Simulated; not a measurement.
# Charge state +3 of V_P in BP (F-43m), part 2 of 2

How does the lattice of BP (F-43m) respond to V_P at charge +3, and which states lie at the filling edge? The model is a cell of 54 host atoms with 1 P taken out.

Plane-wave PAW DFT, r2SCAN; relaxation and single points of a defect supercell at fixed charge in a uniform background.

So far: Starting point; Relaxing the atoms, r2SCAN.

## Step 2: Relaxing the atoms, r2SCAN (continued)

Level of this step: plane-wave PAW DFT, r2SCAN; relaxation of all atoms of a defect supercell at fixed charge in a uniform background.

The steps of the relaxation:

| step | energy less that of the first step (eV) | largest force component (eV/Å) |
| --- | --- | --- |
| 1 | 0.0000 | 1.9624 |
| 2 | -1.8433 | 1.0201 |
| 3 | -2.4843 | 0.5045 |
| 4 | -2.4841 | 0.3422 |
| 5 | -2.5606 | 0.2396 |
| 6 | -2.5801 | 0.0227 |
| 7 | -2.5801 | 0.0226 |
| 8 | -2.5803 | 0.0062 |

Relaxation step 4 was tried and not accepted.

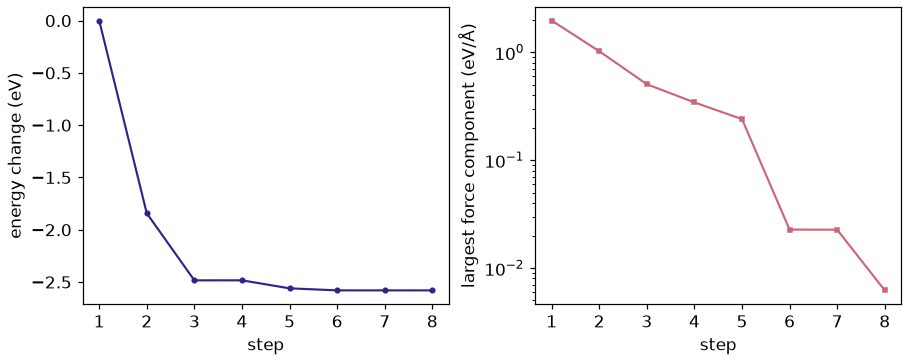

Energy and largest force along the relaxation.

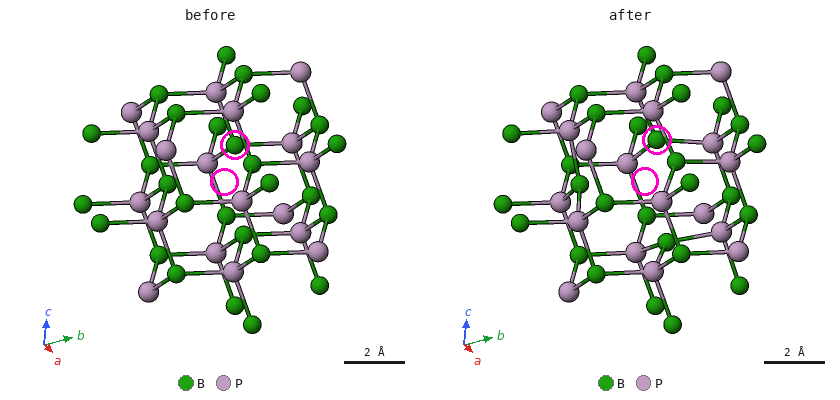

Before and after: the atoms that start within 5 Å of the centre. B16, which moves most, is ringed if it is among them. A ring with no atom in it marks the empty centre.

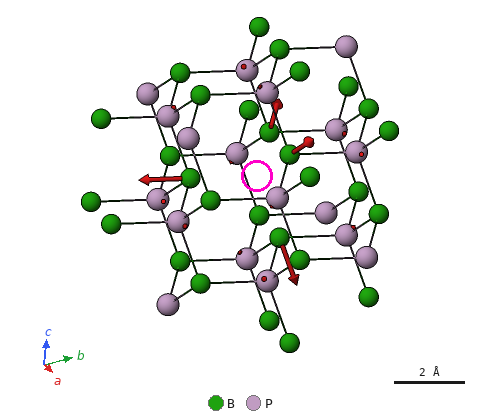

Displacements in the relaxation from the typed sites near the centre, exaggerated, the mean shift taken out; the longest in the cell stands for 0.28 Å. A ring marks the centre wherever it is empty.

The atoms that moved most (Å, from the sites as typed, ahead of the random displacement, the mean shift of all atoms taken out):

| atom | dx | dy | dz | length |
| --- | --- | --- | --- | --- |
| B16 | 0.161 | -0.160 | -0.160 | 0.277 |
| B32 | -0.160 | -0.160 | 0.161 | 0.277 |
| B28 | -0.160 | 0.161 | -0.159 | 0.277 |
| B34 | 0.151 | 0.151 | 0.151 | 0.261 |
| P25 | 0.001 | 0.027 | 0.004 | 0.027 |
| P21 | 0.001 | 0.004 | 0.027 | 0.027 |
| P47 | 0.004 | 0.026 | 0.001 | 0.027 |
| P51 | 0.004 | 0.001 | 0.026 | 0.027 |

The largest force component ends at 0.0062 eV/Å, within the tolerance of 0.02 eV/Å. The energy fell by 2.58 eV, counted from the randomly displaced start.

Neighbours of the ideal centre at the end:

| atom | distance (Å) |
| --- | --- |
| B34 | 2.226 |
| B16 | 2.235 |
| B32 | 2.243 |
| B28 | 2.246 |
| P45 | 3.201 |
| P51 | 3.203 |
| P47 | 3.205 |
| P8 | 3.206 |
| P15 | 3.207 |
| P4 | 3.208 |
| P13 | 3.208 |
| P11 | 3.208 |
| P6 | 3.212 |
| P27 | 3.213 |
| P25 | 3.215 |
| P21 | 3.217 |

## Step 3: Single point on the relaxed structure

This run also reports how far each state near the gap is spread, and the spin density at the nuclei.

Input file qp3_M2.point/input.yaml:

```yaml
crystal:
  checkpoint: "../qp3_M2.relax.run"
  host: checkpoint
total_charge: 3
basis:
  ecutwfc: 500
  xc_grid: 2
hamiltonian:
  xc: r2scan
kpoints:
  mp_grid: { grid: [2, 2, 2], shift: [0.5, 0.5, 0.5] }
magnetization:
  spin_polarized: true
  initial_magnetization: 2
  spin_locking: { lock_magnetization: hard }
scf:
  occupations: { method: fixed }
  max_iter: 60
output:
  forces: true
  eigenvalues: true
  charged_corrections:
    epsilon: 9.31
    static_epsilon: 9.42
    defect_position: [0.25, 0.583333, 0.583333]
  eigenstates: { localisation: true }
  populations: true
  efg: {}
  band_densities: [{ bands: [v1, v1] }, { bands: [c1, c1] }]
  write_density: true
  write_potential: true
  volumetric_format: npy
checkpoint:
  read: "../qp3_M2.relax.run"
  write: "../qp3_M2.point.run"
  compress: false
  write_wavefunctions: false
  write_every: 100000
```

Started as:

```bash
> dft run input.yaml --threads 4 --pin off --max-ram 7536MiB --backend cpu --events-out ev --progress --plain --runs-dir out
```

Numbers of over 12 decimals in the logs are rounded to 6 here.

What it wrote:

```text
[...]
Warning: at least one further symmetry operation maps every atom of the structure, as the run holds it, onto an atom to within 2.77e-5 (fractional), and is not used: no operation is sought that the atoms, as the run holds them, miss by more than 2.00e-5, [...]
[...]
crystal.checkpoint: the structure is that of <dir>, a `relax` run, at its step 8: its result, under r2scan at a charge of 3 e; 53 atoms read, 0 with a starting moment; crystal.structure_sha256 for this input is
[...]
Crystal: 53 atoms, lattice volume = 630.197 Å³
Basis set: ecut = 500 eV, 16049 PW (Γ), exchange–correlation on 144×144×144 points (8 copies of the dense FFT grid, shifted against one another)
Bands: 158, of which v1, the nominal top of the filled ones, is band 104 counted from 1 (103 counted from 0)
Symmetry: 1 space group operations
[...]
k-points: 4 of 8 (time reversal used)
[...]
Stability of the state it starts from, as read at its close in the collinear treatment: not read, because the mixer in use, unlike msr1, does not test its closes by its own steps (another_mixer); its run was given moments
Starting moments: Σ|m| = 2 μB on 53 of 53 sites; this step starts from the density that it was given
[...]
SCF iter   1: F=—  HF=-24012.103456 eV  |F-HF|=—  |Δ(HF+E_count)|=         —  Δρ=2.49e-7 (↑2.42e-7 ↓2.49e-7)  dr2=1.65e-9  dr2_τ=6.66e-12  dr2_m=6.49e-12  M=2.000 μB ∫|m|=2.120 μB  β_m=1.20  ethr=2.52e-12  ⟨swp⟩=3.6  Hψ=2950  notcnv=0
[...]
SCF iter   2: F=-24012.103456 eV  HF=-24012.103456 eV  |F-HF|=4.33e-10  |Δ(HF+E_count)|=  3.42e-10  Δρ=1.89e-7 (↑1.88e-7 ↓1.89e-7)  dr2=9.79e-10  dr2_τ=3.82e-12  dr2_m=9.41e-13  M=2.000 μB ∫|m|=2.120 μB  ethr=1.00e-12  ⟨swp⟩=6.8  Hψ=4946  notcnv=0
SCF 1 converged in 2 iterations: F = -24012.103456 eV  dr2 = 9.79e-10
[...]
this state was not tested for a lower state beside it, because the mixer in use, unlike msr1, does not test its closes by its own steps (another_mixer; see scf.mixing.algorithm and scf.lower_state_search)
SCF converged after 2 iterations
Magnetization: 2.0000 μB (105.0000 up, 103.0000 down)
Absolute magnetization: 2.1230 μB (∫|ρ↑−ρ↓|, with the PAW one-centre terms)
[...]
Per-site moments (μB) at R_I (Å): [(0.019228, 0.804032), (0.00912796, 0.805541), (0.018150, 0.802591), [... 50 left out ...]
Free energy (F): -24012.103456 eV
[...]
Internal energy: -24012.103456 eV  (E = F + TS)
E sigma→0 (E₀):  -24012.103456 eV
Fermi energy:    8.295842 (↑ 8.375717, ↓ 8.193601) eV
[...]
--- Forces (eV/Å), atoms counted from 1 ---
  atom   1  B     -0.00037282    -0.00016881     0.00116486
  atom   2  P     -0.00404788    -0.00013250    -0.00282064
  [... 1 atom left out ...]
  atom   4  P      0.00032486    -0.00528000     0.00089299
  [... 3 atoms left out ...]
  atom   8  P      0.00260269    -0.00014317    -0.00150080
  [... 6 atoms left out ...]
  atom  15  P     -0.00088411    -0.00599664     0.00032097
  atom  16  B      0.00325689     0.00039938     0.00204866
  [... 11 atoms left out ...]
  atom  28  B      0.00174896     0.00495862     0.00043507
  [... 3 atoms left out ...]
  atom  32  B      0.00269028    -0.00071101     0.00314801
  [... 1 atom left out ...]
  atom  34  B     -0.00307130    -0.00413491    -0.00325422
  [... 10 atoms left out ...]
  atom  45  P     -0.00203117     0.00156131    -0.00032472
  [... 1 atom left out ...]
  atom  47  P     -0.00462674     0.00490435     0.00242536
  [... 3 atoms left out ...]
  atom  51  P     -0.00380608     0.00386910     0.00346346
  [... 2 atoms left out ...]
  max |Σ_I F_I| component: 1.14e-3 eV/Å
--- PAW observables at the nuclei: V_zz in 10²¹ V/m², potentials from the cell's mean, atoms counted from 1 ---
  [... 6 lines on atoms farther from the defect left out ...]
  atom   4  P  V_zz =    +1.191178   η = 0.1124   by run symmetry: allowed
            electrostatic potential = -1494.611223 V   contact ρ = 15990.597321 e/Å³   contact ρ_s (e/Å³): all electrons -0.023864, valence -0.030948
  [... 6 lines on atoms farther from the defect left out ...]
  atom   8  P  V_zz =    +1.193639   η = 0.1089   by run symmetry: allowed
[...]
atom  15  P  V_zz =    +1.044550   η = 0.2254   by run symmetry: allowed
[...]
atom  16  B  V_zz =    +3.125735   η = 0.0259   by run symmetry: allowed
[...]
atom  28  B  V_zz =    +3.124873   η = 0.0260   by run symmetry: allowed
[...]
atom  32  B  V_zz =    +3.125355   η = 0.0259   by run symmetry: allowed
[...]
atom  34  B  V_zz =    +2.874735   η = 0.0001   by run symmetry: allowed
[...]
atom  45  P  V_zz =    +1.193691   η = 0.1090   by run symmetry: allowed
[...]
atom  47  P  V_zz =    +1.479895   η = 0.6217   by run symmetry: allowed
[...]
atom  51  P  V_zz =    +1.480967   η = 0.6219   by run symmetry: allowed
[...]
--- Charged-cell corrections in eV (Makov–Payne, q = +3.000 e, ε = 9.310 of the electrons, 9.420 with the ions) ---
[...]
E_corr1          = +2.344744  (monopole, q²α_M/2εL)
  F Makov-Payne    = n/a  (the rows are of the electrons' constant alone; dft place-levels tells what screens the charge)
[...]
--- Band table (eV; the first three rows and the last of 8) ---
[...]
[... further k-points left out ...]
--- Löwdin populations: 53 sites ---
  site symbol       q [e]    m [muB]
     0      B      3.6438     0.0303
     1      P      4.1982     0.0111
  [... 1 atom left out ...]
     3      P      4.1875     0.0062
  [... 3 atoms left out ...]
     7      P      4.1875     0.0063
  [... 6 atoms left out ...]
    14      P      4.1858     0.0007
    15      B      3.4000     0.1811
  [... 11 atoms left out ...]
    27      B      3.4000     0.1814
  [... 3 atoms left out ...]
    31      B      3.4000     0.1812
  [... 1 atom left out ...]
    33      B      3.4218     0.2603
  [... 10 atoms left out ...]
    44      P      4.1875     0.0063
  [... 1 atom left out ...]
    46      P      4.1868     0.0047
  [... 3 atoms left out ...]
    50      P      4.1869     0.0047
  [... 2 atoms left out ...]
  spilling = 0.008638 (of n_electrons = 208.000000)
--- Band densities, each state counted as filled ---
  window                                       electrons  max residual (eV)  cut levels
  bands: [v1, v1]                    1.000000 + 1.000000             6.3e-6           2
  bands: [c1, c1]                    1.000000 + 1.000000             1.2e-5           2
```

It took 47 s on 4 threads of Arm Neoverse V2, shared host; peak memory 2.9 GiB.

From eigenstates.tsv, first k-point; energies on the run's zero. The participation number counts the atoms that a state is spread over, of 53; bands count from 0.

| spin | band | energy (eV) | occupation | participation | largest share on | share |
| --- | --- | --- | --- | --- | --- | --- |
| down | 97 | 7.269 | 1.00 | 36.0 | P2 | 0.06 |
| down | 98 | 7.418 | 1.00 | 45.0 | B18 | 0.03 |
| down | 99 | 7.643 | 1.00 | 47.3 | B14 | 0.04 |
| down | 100 | 7.643 | 1.00 | 47.3 | B10 | 0.03 |
| down | 101 | 7.648 | 1.00 | 45.1 | B9 | 0.04 |
| down | 102 | 8.194 | 1.00 | 10.9 | B16 | 0.15 |
| down | 103 | 8.489 | 0.00 | 45.4 | B9 | 0.04 |
| down | 104 | 8.489 | 0.00 | 45.4 | B9 | 0.04 |
| down | 105 | 10.381 | 0.00 | 8.1 | B34 | 0.33 |
| down | 106 | 10.668 | 0.00 | 17.7 | B16 | 0.19 |
| down | 107 | 10.668 | 0.00 | 17.7 | B28 | 0.19 |
| up | 99 | 7.554 | 1.00 | 46.9 | B14 | 0.04 |
| up | 100 | 7.554 | 1.00 | 46.9 | B26 | 0.03 |
| up | 101 | 7.602 | 1.00 | 45.8 | B9 | 0.04 |
| up | 102 | 7.661 | 1.00 | 12.6 | B34 | 0.15 |
| up | 103 | 8.362 | 1.00 | 45.0 | B9 | 0.04 |
| up | 104 | 8.363 | 1.00 | 45.0 | B9 | 0.04 |
| up | 105 | 9.865 | 0.00 | 6.4 | B34 | 0.37 |
| up | 106 | 10.335 | 0.00 | 8.9 | B28 | 0.29 |
| up | 107 | 10.335 | 0.00 | 8.9 | B16 | 0.25 |
| up | 108 | 10.905 | 0.00 | 49.2 | B16 | 0.04 |
| up | 109 | 10.905 | 0.00 | 49.2 | B28 | 0.04 |

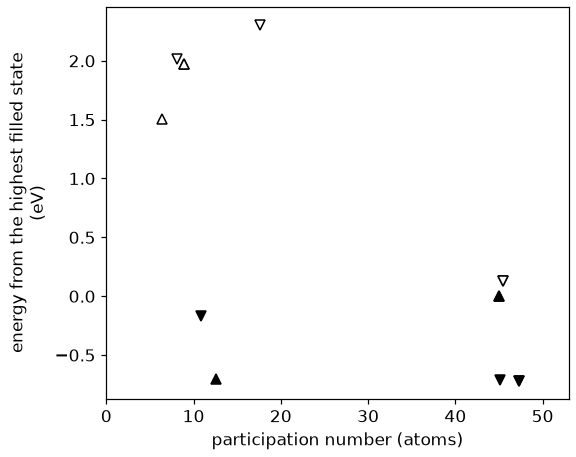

States next to the filling edge at the first k-point: energy against spread. Filled marks are occupied, open marks empty; triangles up and down are the spins.

Under r2SCAN at the first k-point of a 2×2×2 shifted mesh, the highest filled state is spin up, spread over 45 of 53 atoms, and the lowest empty one, 0.13 eV above it, is spin down, spread over 45 of 53 atoms.

Valence electrons by atom (Löwdin), nearest atoms first, with the excess over far atoms of the same element, which can also hold differences between inequivalent host sites (the log counts sites from 0):

| atom | distance from the centre (Å) | electrons | excess |
| --- | --- | --- | --- |
| B34 | 2.23 | 3.422 | -0.203 |
| B16 | 2.24 | 3.400 | -0.225 |
| B32 | 2.24 | 3.400 | -0.225 |
| B28 | 2.25 | 3.400 | -0.225 |
| P45 | 3.20 | 4.187 | -0.007 |
| P51 | 3.20 | 4.187 | -0.008 |
| P47 | 3.21 | 4.187 | -0.008 |
| P8 | 3.21 | 4.187 | -0.007 |

The largest moments in the atoms' spheres: B34 0.09, B28 0.06, B32 0.06, B16 0.06, B9 0.03, B26 0.02 μB.

Isotropic hyperfine couplings from the contact spin densities (Fermi contact term with core polarisation, no dipolar part), the largest:

| atom | isotope | distance from the centre (Å) | contact spin density (e/Å³) | A (MHz) |
| --- | --- | --- | --- | --- |
| B34 | 11B | 2.23 | 0.202 | 21.5 |
| B28 | 11B | 2.25 | 0.195 | 20.7 |
| B32 | 11B | 2.24 | 0.195 | 20.7 |
| B16 | 11B | 2.24 | 0.194 | 20.7 |
| B52 | 11B | 4.94 | 0.0762 | 8.1 |
| B22 | 11B | 4.94 | 0.0762 | 8.1 |
| B30 | 11B | 4.94 | 0.0762 | 8.1 |
| P27 | 31P | 3.21 | -0.0559 | -7.5 |
| P11 | 31P | 3.21 | -0.0558 | -7.5 |
| P15 | 31P | 3.21 | -0.0558 | -7.5 |

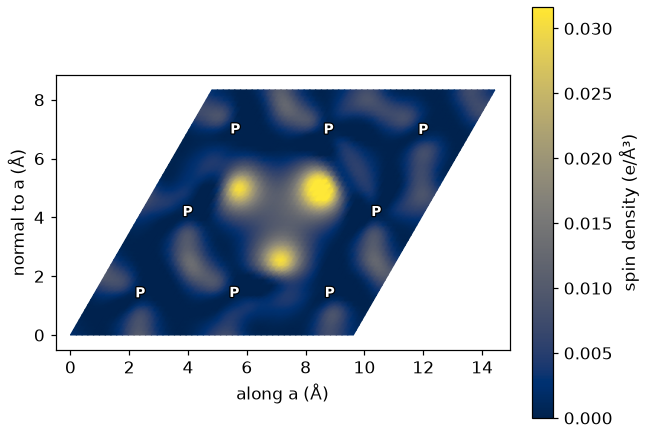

Spin density in the ac plane at fractional y = 0.583, through the centre, with atoms of P within 0.45 Å of it.

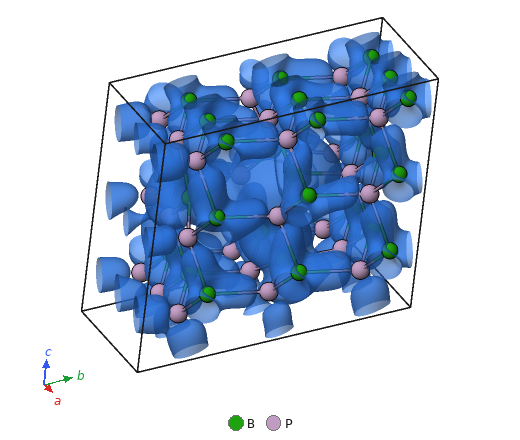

Surface of spin density = 0.0055 e/Å³, which holds about 70 % of the integral of its size.

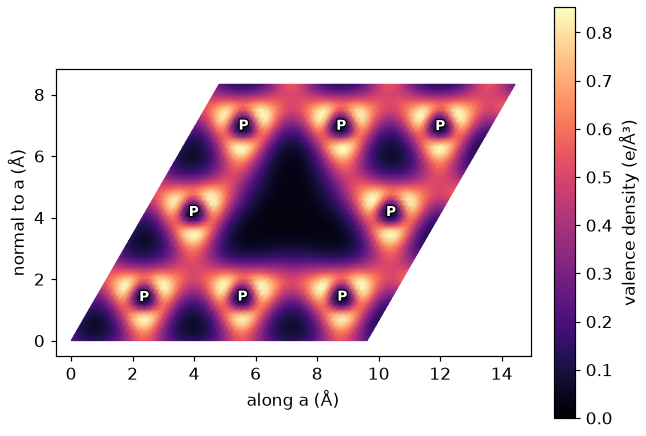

Valence density in the ac plane at fractional y = 0.583, through the centre, with atoms of P within 0.45 Å of it. It is the smooth field of the valence electrons, not physical close to the nuclei.

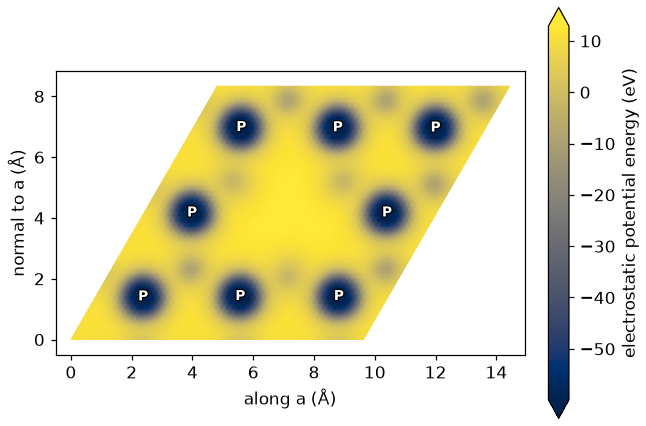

Electrostatic potential energy in the ac plane at fractional y = 0.583, through the centre, with atoms of P within 0.45 Å of it. With pseudopotentials it is smooth inside the atoms' cores, unlike the true potential.

From the caveats of place-levels on the r2SCAN run of this state at a 2×2×2 shifted mesh, each cut to its opening words:

- charge +3 (2 μB): it parts from the run at its places by a charge that spreads by about 1.9 Å along one vector (1.4 Å or more is wide), by its potential at epsilon 9.31, taken [...]
- charge +3 (2 μB): its alignment with the host at atomic sites is doubtful: the mean over the far sites moves by -0.1452 eV from their farther parts to their nearer, more than [...]
- charge +3 (2 μB): its moments are held at its close (magnetization.spin_locking), by a field of 0.080 eV a Bohr magneton, and its energy and levels are of the state that this [...]
- charge +3 (2 μB): flagged: stability check not made

## Step 4: Summary of results

| Quantity | Value |
| --- | --- |
| charge | +3 |
| total moment | 2.00 μB, locked in the input |
| energy over the lowest state of this charge, uncorrected | 0.27 eV |
| energy gained in the first finished relaxation of this state as set up | 2.58 eV, from the randomly displaced start |
| largest displacement from the ideal sites | 0.28 Å |
| atoms nearest to the centre | B 2.23, B 2.24, B 2.24, B 2.25, P 3.20, P 3.20, P 3.21, P 3.21, P 3.21, P 3.21, P 3.21, P 3.21, P 3.21, P 3.21 Å |
| highest filled state at the first k-point | spin up, spread over 45 of 53 atoms |
| lowest empty state at the first k-point | 0.13 eV above it, spin down, spread over 45 of 53 atoms |

In words: At charge +3 the cell relaxes by 2.58 eV from its start (a figure that depends in part on that start) in its first finished relaxation; after the last one (r2SCAN) atoms stand up to 0.28 Å from the ideal sites; at the first k-point the highest filled state is spread over 45 of 53 atoms and the lowest empty one lies 0.13 eV above it. place-levels (r2SCAN) holds charge +3 at 0 μB (lowest) and 2 μB (0.08 eV over the lowest), and puts (+3/+2) at -0.03 eV (with band filling) (no change of the lowest state) above the valence top, with a gap of 1.41 eV. Another run of this charge, with another spin or start, lies 0.27 eV lower under r2SCAN at a 2×2×2 shifted mesh, so this is not the ground state. The energy fell by 2.580 eV from the randomly displaced start; against the sites as typed, B16 ends farthest off, by 0.28 Å, once the mean shift is taken out. Under r2SCAN the spin or a carrier reads as spread out; as far as it is, those hyperfine couplings shrink as the cell grows and aren't those of a centre alone. What this leaves open: r2SCAN makes the gap too small and tends to spread out bound carriers.

[Logs are printed without paths, hosts, clocks, repeated set-up lines and the standing remarks that a program may print on its own settings, such as how far it seeks lower states.]

[Hosts, paths, dates, database ids (printed as entryN), source tags and the programs' standing remarks are cut or masked in the printed files.]

[A defect's name tells the site on which it was built; relaxed atoms can leave that site.]

[For some hosts the program warned that the k-mesh of the response run may be too coarse for force constants and the static dielectric constant; such warnings are not shown here.]
